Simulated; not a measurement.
## AlAs (F-43m): the gap up the ladder of methods

Aim: the gap of AlAs (F-43m) at several levels of theory on one structure, with the time that each takes.

Program: an electronic-structure code. Level of theory: density functionals, hybrids and G0W0, plane waves, PAW. Results are calculated unless marked as measured.

**Experimental background.**

- Gap 3.018 eV: lowest direct gap at Gamma; earlier measurement quoted from literature, technique not stated; 300 K; bulk crystal (pure AlAs, literature value used as model input) (quoted in “Simultaneous Measurement of Mid-Infrared Refractive Indices in Thin-Film Heterostructures: Methodology and Results for GaAs/AlGaAs”, 2023, arxiv:2301.08293).

In doubt: masses and optical values from hybrid runs of this build are listed as unsure (step 7), which bears on the screening that GW takes from such a start.

## Step 1: Set-up

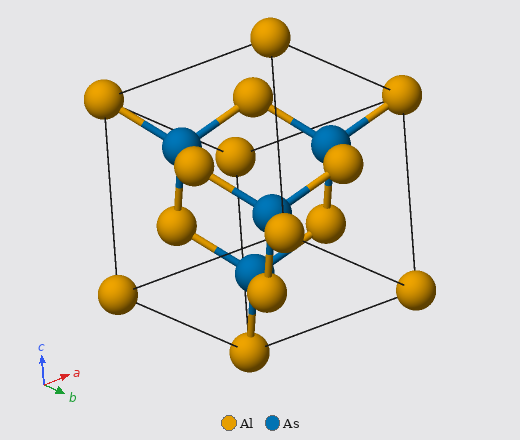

The cell as given, from a free direction (aluminium orange, arsenic blue). This picture shows the conventional cell, with its axes. Bonds to atoms that aren't drawn are left out. Some periodic images of atoms are drawn too.

Coordinates:

```cif
data_structure
_symmetry_space_group_name_H-M 'P 1'
_symmetry_Int_Tables_number 1
_cell_length_a 4.0028
_cell_length_b 4.0028
_cell_length_c 4.0028
_cell_angle_alpha 60.000
_cell_angle_beta 60.000
_cell_angle_gamma 60.000
_cell_volume 45.35
loop_
_atom_site_label
_atom_site_type_symbol
_atom_site_fract_x
_atom_site_fract_y
_atom_site_fract_z
_atom_site_occupancy
Al1 Al 0.00000 0.00000 0.00000 1
As2 As 0.25000 0.25000 0.25000 1
```

The cell and positions come from the Crystallography Open Database and are kept as given unless a step says otherwise.

## Step 2: PBE on the 8×8×8 mesh

The cheap functional maps the bands first; the places of the edges decide which points the dearer methods must see.

This step: DFT, PBE, plane waves, PAW; PAW set soft_1.

The input, input.yaml:

```yaml
crystal:
  lattice:
    - [0.0, 2.8304, 2.8304]
    - [2.8304, 0.0, 2.8304]
    - [2.8304, 2.8304, 0.0]
  atoms:
    - { symbol: Al, position: [0.0, 0.0, 0.0] }
    - { symbol: As, position: [0.25, 0.25, 0.25] }
kpoints:
  mp_grid: { grid: [8, 8, 8] }
  band_path:
    path:
      - [[0.0, 0.0, 0.0], [-0.5, -0.5, 0.0], [-0.375, -0.375, 0.25]]
      - [[-0.375, 0.0, 0.375], [0.0, 0.0, 0.0], [0.0, 0.0, 0.5], [-0.5, -0.25, 0.25], [-0.5, -0.5, 0.0]]
    npoints: 10
hamiltonian:
  xc: pbe
  pseudopotentials: { kind: paw, paw: { folder: soft_1 } }
scf:
  occupations: { method: fermi_dirac, width: 0.02 }
  n_extra_bands: 4
output:
  eigenvalues: true
  write_density: true
  write_potential: true
  elf: true
  volumetric_format: npy
```

Launch:

```
$ dft run input.yaml --threads 3 --pin off --max-ram 92160MiB --backend cuda --events-out ev --progress --plain --runs-dir out --devices 1 --max-vram 13GiB
```

Numbers of over 12 decimals in the logs are rounded to 6 here.

The log of the run:

```text
scf.n_extra_bands = 4 over 9 filled bands (N_el = 18.0): the run solves 13 bands
GPUs: using 1 of 1 available (devices: 1).
Engine: dft, x86_64-unknown-linux-gnu
Pseudopotentials: kind: paw
Pseudopotential: Al, paw, valence charge 3, recommended cutoff 420 eV (normal), soft_1/Al.paw
Pseudopotential: As, paw, valence charge 15, recommended cutoff 420 eV (normal), soft_1/As.paw
Functional definition: PBE
  parameter kappa = 0.804
  parameter beta = 0.066725
  exchange = pbe_x(kappa = kappa, mu = beta*pi^2/3)
  correlation = pbe_c(beta = beta)
device memory: the entry about to start is reckoned to put 0.7 GiB on a device that reports 52.3 GiB free (of which the cap on the GPU budget leaves the run 13.0 GiB)
GPU FFT provider: cuFFT
GPU libraries: cuBLAS 13.8.2, cuFFT 12.4.0, cuSOLVER 12.3.4
Crystal: 2 atoms, lattice volume = 45.350 Å³
Basis set: ecut = 420 eV, 893 PW (Γ)
Bands: 13, of which v1, the nominal top of the filled ones, is band 9 counted from 1 (8 counted from 0)
Symmetry: 24 space group operations
Space group: F-43m (ITA 216), of the structure as read, at distance tolerance 3.6e-5 Å
k-points: 29 of 512 (time reversal used)
Non-local potential: Al, projectors of the file, l = 0: 2, l = 1: 2, l = 2: 1
Non-local potential: As, projectors of the file, l = 0: 2, l = 1: 2, l = 2: 3, l = 3: 1
PAW form: soft (Blöchl's): semilocal exchange-correlation on the pseudo side does not see the compensation charge
PAW one-centre angular grid: Al, 110 points (default); XC on 64 Gauss nodes
PAW one-centre angular grid: As, 590 points (default); XC on 64 Gauss nodes
Initial density: superposition of atomic densities (chi_scale 0.1, normalization cell, long waves kept (reshape's long-wave potential 0.00 eV rms))
Initial wavefunctions: pseudopotential atomic-orbital guess
GPU buffer pool allocated for 19683 grid points (all kernels)
GPU transforms: local potential and band sums: pruned to the plane-wave sphere, on 25×27×27
Functional: x = pbe(κ = 0.804, μ = 0.219515), c = pbe(β = 0.066725)
SCF iter   1: F=—  HF=-5394.738548 eV  |F-HF|=—  |Δ(HF+E_count)|=         —  Δρ=3.65e-2  dr2=6.78e-1  ethr=3.10e-3  ⟨swp⟩=5.6  Hψ=2260  notcnv=0
preconditioner: auto → none  [insulator: Δε(μ)=1.808 eV  Ē_g=10.102 eV  σ=0.020 eV  W_gap=1.00  n_scr=14 (ndim 8)  ℏωp=15.6 eV  f_vac=0.000  D(μ)=0.00/eV (n_scr^D=0)  ε∞_Penn≈3.4]
SCF iter   2: F=—  HF=-5394.621595 eV  |F-HF|=—  |Δ(HF+E_count)|=   1.17e-1  Δρ=1.68e-2  dr2=9.49e-2  ethr=3.10e-3  ⟨swp⟩=2.1  Hψ=737  notcnv=0
SCF iter   3: F=—  HF=-5394.612653 eV  |F-HF|=—  |Δ(HF+E_count)|=   8.94e-3  Δρ=4.21e-3  dr2=9.23e-3  ethr=5.27e-4  ⟨swp⟩=3.0  Hψ=754  notcnv=0
SCF iter   4: F=—  HF=-5394.609956 eV  |F-HF|=—  |Δ(HF+E_count)|=   2.70e-3  Δρ=8.26e-4  dr2=1.62e-4  ethr=5.13e-5  ⟨swp⟩=2.1  Hψ=756  notcnv=0
SCF iter   5: F=—  HF=-5394.609990 eV  |F-HF|=—  |Δ(HF+E_count)|=   3.36e-5  Δρ=1.99e-4  dr2=7.13e-6  ethr=9.00e-7  ⟨swp⟩=2.7  Hψ=493  notcnv=0
SCF iter   6: F=—  HF=-5394.610024 eV  |F-HF|=—  |Δ(HF+E_count)|=   3.38e-5  Δρ=2.34e-5  dr2=1.28e-7  ethr=3.96e-8  ⟨swp⟩=2.2  Hψ=491  notcnv=0
SCF iter   7: F=-5394.610024 eV  HF=-5394.610024 eV  |F-HF|=8.55e-11  |Δ(HF+E_count)|=   1.91e-7  Δρ=1.76e-6  dr2=1.61e-9  ethr=5.56e-10  ⟨swp⟩=3.7  Hψ=1393  notcnv=0
SCF 1 converged in 7 iterations: F = -5394.610024 eV  dr2 = 1.61e-9
[...]
device memory: the entry about to start is reckoned to put 0.8 GiB on a device that reports 49.9 GiB free (of which the cap on the GPU budget leaves the run 13.0 GiB)
NSCF: frozen V_eff on 62 k-points, pencils in batches of 32, up to order 60
SCF converged after 7 iterations
Free energy (F): -5394.610024 eV
Harris-Foulkes:  -5394.610024 eV  (|F-HF|=8.55e-11)
Internal energy: -5394.610024 eV  (E = F + TS)
E sigma→0 (E₀):  -5394.610024 eV
Fermi energy:    6.832437 eV
--- Per-component energies (eV) ---
  E_band       = -271.021119
  E_kinetic    = 120.975765
  E_local      = -2379.862604  (includes V_loc(G=0)·N_el)
  E_nonlocal   = -383.149575
  E_hartree    = 1295.111535
  E_xc         = -108.371057
  E_vxc        = -103.281773  (∫ρ·V_xc dr)
  E_paw        = -2482.978025  (= ΣΔE_a)
  E_vpaw       = -115.924204  (= ΣTr[D̂ρ^β])
  E_aug_tail   = -0.000005  (compensation charges beyond the density's cutoff)
  E_ewald      = -1456.336059
  E_smearing   = -0.000000  (= −TS)
  E_closure    = 0.000000  (closes the sum)
  Σ components = -5394.610024   (vs F -5394.610024, Δ=0.00e0)
--- Band table (eV; the first three rows and the last of 29) ---
  k-point 0: bands = [... 5 lower, -5.7517, 6.1098, 6.1098, 6.1098, 8.1662, 10.4135, 10.4135, 10.4135]
  k-point 1: bands = [... 5 lower, -5.5992, 4.6870, 5.9498, 5.9498, 8.9120, 10.6947, 10.6947, 10.8166]
  k-point 2: bands = [... 5 lower, -5.1762, 2.7319, 5.6336, 5.6336, 8.7349, 11.0344, 11.0344, 12.5668]
  k-point 28: bands = [... 5 lower, -3.7583, 1.0346, 2.9419, 3.2974, 10.4384, 11.7611, 11.8253, 12.1765]
```

The job ended after 16 s (1 × NVIDIA H100 80GB HBM3 (shared by 6 runs) with 3 threads of AMD EPYC 7R13 (Zen 3), shared host; peak memory 0.9 GiB).

Numbers from this step:

| Quantity | Value |
| --- | --- |
| filled bands | 9 |
| gap | 1.445 eV |
| valence top at | Γ |
| conduction bottom at | X |
| least direct gap | 2.056 eV |

The gap is indirect, with the least direct gap 0.61 eV higher.

## Step 3: PBE+SOC on the 8×8×8 mesh

The many-body steps leave out spin-orbit coupling, so its effect is taken from a two-component run, with twice the bands.

This step: DFT, PBE with spin-orbit coupling, plane waves, PAW; PAW set soft_1.

The input, input.yaml:

```yaml
crystal:
  lattice:
    - [0.0, 2.8304, 2.8304]
    - [2.8304, 0.0, 2.8304]
    - [2.8304, 2.8304, 0.0]
  atoms:
    - { symbol: Al, position: [0.0, 0.0, 0.0] }
    - { symbol: As, position: [0.25, 0.25, 0.25] }
kpoints:
  mp_grid: { grid: [8, 8, 8] }
  band_path:
    path:
      - [0.0, 0.0, 0.0]
      - [-0.5, -0.5, 0.0]
      - [-0.375, -0.375, 0.25]
      - [-0.375, 0.0, 0.375]
      - [0.0, 0.0, 0.5]
      - [-0.5, -0.25, 0.25]
    npoints: 1
hamiltonian:
  xc: pbe
  pseudopotentials: { kind: paw_fr, paw: { folder: soft_1 } }
scf:
  occupations: { method: fixed }
  n_extra_bands: 8
magnetization:
  noncollinear: true
  spin_orbit: true
output:
  eigenvalues: true
```

The log of the run:

```text
[...]
GPUs: using 1 of 1 available (devices: 1).
[...]
non-collinear run that drives no moment, with spin-orbit: no starting moment large enough to seed its density (crystal.atoms[].spin), no starting occupations that ask for one, no magnetisation constraint and no magnetic field, so the semilocal B_xc is pinned to zero
[...]
GPU FFT provider: cuFFT
GPU libraries: cuBLAS 13.8.2, cuFFT 12.4.0, cuSOLVER 12.3.4
Crystal: 2 atoms, lattice volume = 45.350 Å³
Basis set: ecut = 420 eV, 893 PW (Γ)
Bands: 26, of which v1, the nominal top of the filled ones, is band 18 counted from 1 (17 counted from 0)
Symmetry: 24 space group operations + 24 with time reversal
[...]
k-points: 29 of 512 (time reversal used)
Projection manifold: j_resolved (fully-relativistic pseudo-atomic orbitals)
[...]
GPU buffer pool allocated for 19683 grid points (all kernels)
[...]
SCF 1 converged in 7 iterations: F = -5394.738015 eV  dr2 = 1.41e-9
[...]
NSCF: frozen V_eff on 6 k-points
SCF converged after 7 iterations
Magnetization: |M| = 0.0000 μB,  M = (+0.0000, +0.0000, +0.0000) μB
Absolute magnetization: 0.0000 μB (∫|m|)
  site 0: m = (+0.0000, +0.0000, +0.0000) μB, |m| = 0.0000 μB  (R = 1.01 Å)
  site 1: m = (+0.0000, +0.0000, +0.0000) μB, |m| = 0.0000 μB  (R = 1.01 Å)
Free energy (F): -5394.738015 eV
[...]
Internal energy: -5394.738015 eV  (E = F + TS)
E sigma→0 (E₀):  -5394.738015 eV
Fermi energy:    6.207290 eV
[...]
--- Band table (eV; the first three rows and the last of 29) ---
  k-point 0: bands = [... 14 lower, 6.2073, 6.2073, 6.2073, 6.2073, 8.1674, 8.1674, 10.3916, 10.3916, ... 4 higher]
  k-point 1: bands = [... 14 lower, 5.8600, 5.8600, 6.0435, 6.0436, 8.9130, 8.9130, 10.6783, 10.6783, ... 4 higher]
  k-point 2: bands = [... 14 lower, 5.5421, 5.5421, 5.7220, 5.7222, 8.7353, 8.7353, 11.0184, 11.0184, ... 4 higher]
  k-point 28: bands = [... 14 lower, 2.8705, 2.9976, 3.3003, 3.3050, 10.4337, 10.4355, 11.7062, 11.8165, ... 4 higher]
```

Wall time 6.7 s (1 × NVIDIA H100 80GB HBM3 (shared by 6 runs) with 3 threads); peak memory 0.97 GiB.

Numbers from this step:

| Quantity | Value |
| --- | --- |
| gap | 1.348 eV |
| valence top at | Γ |
| conduction bottom at | X |
| least direct gap | 1.960 eV |

The gap stands −0.10 eV against PBE.

## Step 4: HSE06 on the 4×4×4 mesh

HSE06 mixes in a quarter of exact exchange at short range. Exchange couples all pairs of k points, which makes a full band path dear, so levels are read on the mesh and at chosen points.

This step: DFT, HSE06, plane waves, PAW; PAW set soft_1.

Edit input.yaml of step 3 so:

```diff
@@ -9,3 +9,3 @@
 kpoints:
-  mp_grid: { grid: [8, 8, 8] }
+  mp_grid: { grid: [4, 4, 4] }
   band_path:
@@ -20,11 +20,12 @@
 hamiltonian:
-  xc: pbe
-  pseudopotentials: { kind: paw_fr, paw: { folder: soft_1 } }
+  xc: hse06
+  pseudopotentials: { kind: paw, paw: { folder: soft_1 } }
 scf:
   occupations: { method: fixed }
-  n_extra_bands: 8
-magnetization:
-  noncollinear: true
-  spin_orbit: true
+  n_extra_bands: 4
 output:
   eigenvalues: true
+  write_density: true
+  write_potential: true
+  elf: true
+  volumetric_format: npy
```

The log of the run:

```text
[...]
GPUs: using 1 of 1 available (devices: 1).
[...]
davidson cushion auto → on  (no smearing: the cushion is to keep the highest requested band from converging to the state above it; pin scf.eigensolver.cushion to override)
[...]
GPU FFT provider: cuFFT
GPU libraries: cuBLAS 13.8.2, cuFFT 12.4.0, cuSOLVER 12.3.4
Crystal: 2 atoms, lattice volume = 45.350 Å³
Basis set: ecut = 420 eV, 893 PW (Γ)
[...]
Internal energy: -5396.240465 eV  (E = F + TS)
E sigma→0 (E₀):  -5396.240465 eV
Fermi energy:    5.680391 eV
[...]
--- Band table (eV; the first three rows and the last of 8) ---
  k-point 0: bands = [... 5 lower, -7.3480, 5.6804, 5.6804, 5.6804, 8.6706, 10.8442, 10.8442, 10.8442]
  k-point 1: bands = [... 5 lower, -6.7013, 2.0529, 5.1669, 5.1669, 9.1509, 11.5019, 11.5019, 13.1631]
  k-point 2: bands = [... 5 lower, -5.7456, -0.4182, 4.7836, 4.7836, 8.6365, 11.2262, 11.2262, 14.3805]
  k-point 7: bands = [... 5 lower, -5.0824, 0.1193, 2.2389, 2.6493, 10.7760, 12.3415, 12.4017, 12.6111]
[key lines of the parts left out:]
Free energy (F): -5396.240465 eV
```

The job ended after 13 s (1 × NVIDIA H100 80GB HBM3 (shared by 6 runs) with 3 threads; peak memory 1 GiB; 10 s of CPU time).

Numbers from this step:

- gap: 2.091 eV
- valence top at: Γ
- conduction bottom at: X
- least direct gap: 2.990 eV

The gap stands +0.65 eV against PBE.

## Step 5: HSE06+SOC on the 4×4×4 mesh

This step: DFT, HSE06 with spin-orbit coupling, plane waves, PAW; PAW set soft_1.

Edit input.yaml of step 4 so:

```diff
@@ -21,6 +21,9 @@
   xc: hse06
-  pseudopotentials: { kind: paw, paw: { folder: soft_1 } }
+  pseudopotentials: { kind: paw_fr, paw: { folder: soft_1 } }
 scf:
   occupations: { method: fixed }
-  n_extra_bands: 4
+  n_extra_bands: 8
+magnetization:
+  noncollinear: true
+  spin_orbit: true
 output:
```

The log of the run:

```text
[...]
GPUs: using 1 of 1 available (devices: 1).
[...]
GPU FFT provider: cuFFT
GPU libraries: cuBLAS 13.8.2, cuFFT 12.4.0, cuSOLVER 12.3.4
Crystal: 2 atoms, lattice volume = 45.350 Å³
Basis set: ecut = 420 eV, 893 PW (Γ)
Bands: 26, of which v1, the nominal top of the filled ones, is band 18 counted from 1 (17 counted from 0)
Symmetry: 24 space group operations + 24 with time reversal
[...]
--- Band table (eV; the first three rows and the last of 8) ---
  k-point 0: bands = [... 14 lower, 5.7850, 5.7850, 5.7850, 5.7850, 8.6712, 8.6712, 10.8199, 10.8199, ... 4 higher]
  k-point 1: bands = [... 14 lower, 5.0695, 5.0695, 5.2627, 5.2628, 9.1512, 9.1512, 11.4851, 11.4851, ... 4 higher]
  k-point 2: bands = [... 14 lower, 4.6887, 4.6887, 4.8755, 4.8755, 8.6368, 8.6368, 11.2167, 11.2167, ... 4 higher]
  k-point 7: bands = [... 14 lower, 2.1620, 2.3002, 2.6531, 2.6575, 10.7724, 10.7734, 12.2862, 12.3953, ... 4 higher]
[key lines of the parts left out:]
Magnetization: |M| = 0.0000 μB,  M = (+0.0000, +0.0000, +0.0000) μB
Free energy (F): -5395.477947 eV
Fermi energy:    5.784994 eV
```

Wall time 19 s (1 × NVIDIA H100 80GB HBM3 (shared by 6 runs) with 3 threads); peak memory 1.3 GiB; 24 s of CPU time.

This step gave:

```yaml
gap: 1.986 eV
valence_top_at: Γ
conduction_bottom_at: X
least_direct_gap: 2.886 eV
```

The gap stands −0.10 eV against HSE06.

## Step 6: G0W0@PBE, 8×8×8 mesh, 762 empty bands, screening to 380 eV, hard PAW files

Now the one-shot GW correction: screening in the RPA, then the self-energy of the levels asked for. This step takes hard PAW files.

This step: G0W0 on PBE, plane waves, PAW.

The input, input.yaml:

```yaml
crystal:
  lattice:
    - [0.0, 2.8304, 2.8304]
    - [2.8304, 0.0, 2.8304]
    - [2.8304, 2.8304, 0.0]
  atoms:
    - { symbol: Al, position: [0.0, 0.0, 0.0] }
    - { symbol: As, position: [0.25, 0.25, 0.25] }
kpoints:
  mp_grid: { grid: [8, 8, 8] }
hamiltonian:
  xc: pbe
  pseudopotentials: { kind: paw, source: dft }
scf:
  occupations: { method: fixed }
gw:
  n_empty_bands: 762
  ecut_chi: 380
  qp_bands: [v2, c2]
  qp_kpoints: band_edges
  screening: { model: contour_deformation }
```

The log of the run:

```text
GPUs: using 1 of 1 available (devices: 1).
[...]
GPU FFT provider: cuFFT
GPU libraries: cuBLAS 13.8.2, cuFFT 12.4.0, cuSOLVER 12.3.4
Crystal: 2 atoms, lattice volume = 45.350 Å³
Basis set: ecut = 900 eV, 2733 PW (Γ)
Bands: 17, of which v1, the nominal top of the filled ones, is band 13 counted from 1 (12 counted from 0)
Symmetry: 24 space group operations
[...]
k-points: 29 of 512 (time reversal used)
[...]
1    15     11.6623    -6.7285    -4.5068   -11.3407  0.7617    11.7679    11.7677  root
[...]
28    12      3.9099   -14.8251     2.2665   -11.6770  0.7263     3.0064     3.0284  root
    28    13      4.2641   -14.5471     2.0058   -11.6826  0.7371     3.3869     3.4054  root
    28    14     11.4138    -6.1712    -4.3437   -10.4090  0.7682    11.3080    11.3078  root
    28    15     12.7303    -7.8105    -5.0121   -12.9106  0.7400    12.8184    12.8182  root
[key lines of the parts left out:]
SCF converged after 7 iterations
Free energy (F): -7288.229731 eV
Fermi energy:    7.081323 eV
```

Wall time 8.7 min (1 × NVIDIA H100 80GB HBM3 (shared by 6 runs) with 3 threads); peak memory 5.4 GiB.

Numbers from this step:

- bands summed: 775
- RPA ε∞ on this mesh (eigenvalues): 9.083, 9.083, 9.083
- plane waves in the screening matrix: 749
- G0W0 gap on the mesh: 2.236 eV
- k of the valence top: 0, 0, 0
- k of the conduction bottom: 0, -0.5, -0.5
- starting gap on the mesh: 1.443 eV
- least direct G0W0 gap on the computed points: 2.990 eV

The gap on the mesh goes from 1.44 eV to 2.24 eV, a correction of +0.79 eV. Between the two edge states, bare exchange in place of the xc potential would open the gap by 5.33 eV, and correlation takes back 4.53 eV.

## Step 7: G0W0@HSE06, 8×8×8 mesh, 407 empty bands, screening to 250 eV, hard PAW files

The same correction from a different start measures what one shot leaves open. Bands and cutoff are not those of the step before, so part of the change comes from them.

This step: G0W0 on HSE06, plane waves, PAW.

Edit input.yaml of step 6 so:

```diff
@@ -11,3 +11,3 @@
 hamiltonian:
-  xc: pbe
+  xc: hse06
   pseudopotentials: { kind: paw, source: dft }
@@ -16,4 +16,4 @@
 gw:
-  n_empty_bands: 762
-  ecut_chi: 380
+  n_empty_bands: 407
+  ecut_chi: 250
   qp_bands: [v2, c2]
```

The log of the run:

```text
GPUs: using 1 of 1 available (devices: 1).
[...]
GPU FFT provider: cuFFT
GPU libraries: cuBLAS 13.8.2, cuFFT 12.4.0, cuSOLVER 12.3.4
Crystal: 2 atoms, lattice volume = 45.350 Å³
Basis set: ecut = 900 eV, 2733 PW (Γ)
Bands: 17, of which v1, the nominal top of the filled ones, is band 13 counted from 1 (12 counted from 0)
Symmetry: 24 space group operations
[...]
k-points: 29 of 512 (time reversal used)
[...]
1    14     10.3005    -8.7028    -4.0006   -12.6123  0.8029    10.2095    10.2094  root
     1    15     12.0965    -6.5512    -4.2752   -10.7387  0.7875    12.0090    12.0088  root
[...]
28    12      3.1744   -14.8538     2.0219   -12.4156  0.7569     2.7547     2.7581  root
    28    13      3.5870   -14.6260     1.8052   -12.3977  0.7658     3.1609     3.1638  root
    28    14     11.7280    -5.9173    -4.1397    -9.8469  0.7932    11.5186    11.5180  root
    28    15     13.2880    -7.5472    -4.7144   -12.1175  0.7695    13.1444    13.1440  root
[key lines of the parts left out:]
Free energy (F): -7289.968572 eV
Fermi energy:    6.635720 eV
```

It took 6.2 min on 1 × NVIDIA H100 80GB HBM3 (shared by 6 runs) with 3 threads; peak memory 7.9 GiB; 11 min of CPU time.

This step gave:

```
bands summed                                 : 420
RPA ε∞ on this mesh (eigenvalues)            : 7.025, 7.025, 7.025
plane waves in the screening matrix          : 411
G0W0 gap on the mesh                         : 2.497 eV
k of the valence top                         : 0, 0, 0
k of the conduction bottom                   : 0, -0.5, -0.5
starting gap on the mesh                     : 2.075 eV
least direct G0W0 gap on the computed points : 3.396 eV
```

Against the run with 8×8×8 mesh, 762 empty bands, screening to 380 eV, hard PAW files on PBE, the gap moves by +0.26 eV, while the start moved by +0.63 eV.

(Continued in part 2 of 2.)

[Paths, hosts, dates, memory and timing lines, banners, echoed tables and standing remarks are left out of the program output.]

[Logs are printed without paths, hosts, clocks, repeated set-up lines and the standing remarks that a program may print on its own settings, such as how far it seeks lower states.]

[Runs of the session that timed out or met a known fault of the program may be left out.]

[Cells called generated may have been cut or substituted from an entry of the Crystallography Open Database or the Materials Project.]

[Hosts, paths, dates, database ids (printed as entryN), source tags and the programs' standing remarks are cut or masked in the printed files.]
